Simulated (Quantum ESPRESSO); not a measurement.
**Energy of BBr3 along an even scaling of the cell**

System: BBr3 (4 atoms in the cell).
Method: Kohn-Sham DFT of a periodic cell, RPBE, unnamed-code NC SR PBE, no spin polarisation (Quantum ESPRESSO 7.5).

The 7 runs differ only in the geometry, by an even scaling of the cell at fixed fractional positions. The structure was made by swapping elements on the sites of another compound; it need not be a known phase.

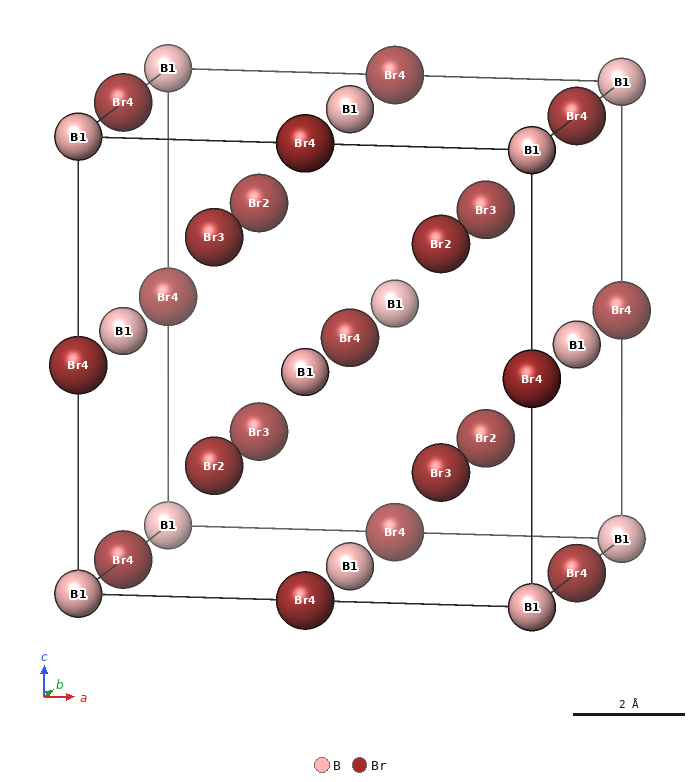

Figure 1. The structure of run 4 (ball-and-stick view of the cell 4 times as large as that of the calculation, set on its symmetry axes, seen slightly off an axis; atoms are numbered from 1 in the order of the input). An atom can appear more than once, as a periodic image.

### Input of run 4
```
&CONTROL
  calculation = 'scf'
  prefix = 'pwscf'
  outdir = './tmp'
  pseudo_dir = './pseudo'
  tprnfor = .true.
  tstress = .true.
  disk_io = 'nowf'
/
&SYSTEM
  ibrav = 0
  nat = 4
  ntyp = 2
  ecutwfc = 82
  nbnd = 19
  input_dft = 'rpbe'
  occupations = 'smearing'
  smearing = 'mp'
  degauss = 0.01469973
/
&ELECTRONS
  conv_thr = 8d-10
  electron_maxstep = 120
  mixing_beta = 0.5
/
ATOMIC_SPECIES
B     10.8100 B.upf
Br    79.9040 Br.upf
CELL_PARAMETERS angstrom
   0.0000000000    4.1937650700    4.1937650700
   4.1937650700    0.0000000000    4.1937650700
   4.1937650700    4.1937650700    0.0000000000
ATOMIC_POSITIONS crystal
B      0.0000000000    0.0000000000    0.0000000000
Br     0.2500000000    0.2500000000    0.2500000000
Br     0.7500000000    0.7500000000    0.7500000000
Br     0.5000000000    0.5000000000    0.5000000000
K_POINTS automatic
6 6 6 0 0 0
```

Command:
```bash
OMP_NUM_THREADS=1 pw.x -in pw.in > pw.out
```

Lattice vectors (Å) and fractional positions of run 4:
```
   0.000000    4.193765    4.193765
   4.193765    0.000000    4.193765
   4.193765    4.193765    0.000000
B   0.000000  0.000000  0.000000
Br  0.250000  0.250000  0.250000
Br  0.750000  0.750000  0.750000
Br  0.500000  0.500000  0.500000
```

Run 2 differs from it as follows:
```diff
-   0.0000000000    4.1937650700    4.1937650700
-   4.1937650700    0.0000000000    4.1937650700
-   4.1937650700    4.1937650700    0.0000000000
+   0.0000000000    4.1370856210    4.1370856210
+   4.1370856210    0.0000000000    4.1370856210
+   4.1370856210    4.1370856210    0.0000000000
```

### Results, with one run withheld

```tsv
run	volume per atom (Å³)	free energy per atom, from the lowest run given (meV)	pressure (GPa)
1	34.667	0.00	−2.23
2	35.404	?	?
3	36.142	20.80	−2.28
4	36.879	31.32	−2.29
5	37.617	41.88	−2.29
6	38.354	52.44	−2.29
7	39.092	62.96	−2.28
```

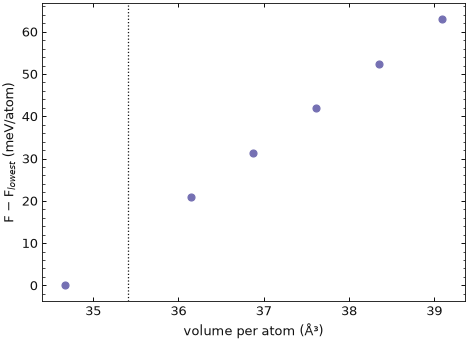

Figure 2. Free energy per atom of the runs given; the dotted line marks run 2.

Fit the runs given and predict run 2.

A cubic polynomial in V^(−2/3) (the Birch–Murnaghan form), fitted to the 6 runs given, misses them by at most 0.01 meV per atom. With x = V^(−2/3) − 0.08994 Å⁻², it reads F = 34.112 − 8850.5 x + 1.3004e+05 x² + 1.7007e+06 x³ (meV per atom). At run 2 it gives 10.33 meV per atom, and the run itself gives 10.34. The slope of the fit gives a pressure −dF/dV of −2.26 GPa there, and the run prints −2.26 GPa. The fit has no minimum inside this range.

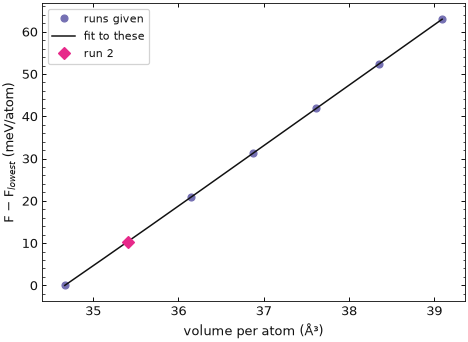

Figure 3. The fit and the withheld run.

### Some lines of the output (run 2)
```
[...]
     total energy              =    -123.14250775 Ry
     total energy              =    -123.14645521 Ry
     total energy              =    -123.14589489 Ry
     total energy              =    -123.14736760 Ry
     total energy              =    -123.14823109 Ry
     total energy              =    -123.14822637 Ry
     total energy              =    -123.14823131 Ry
     total energy              =    -123.14823147 Ry
     total energy              =    -123.14823148 Ry
     the Fermi energy is     0.1764 ev
!    total energy              =    -123.14823148 Ry
     The total energy is F=E-TS. E is the sum of the following terms:
     Computing stress (Cartesian axis) and pressure
          total   stress  (Ry/bohr**3)                   (kbar)     P=      -22.62
```

Notes: Further notes kept with the run: potentials made for another functional. Points of doubt noted for this run: potentials made for another functional.

Time and hardware: 7 timed runs behind this (RPBE single point; inputs of 4 atoms) needed 70 to 88 s of wall time each (median 79 s), on one thread of Intel Xeon Platinum 8488C (Sapphire Rapids). The hosts were shared with other jobs.
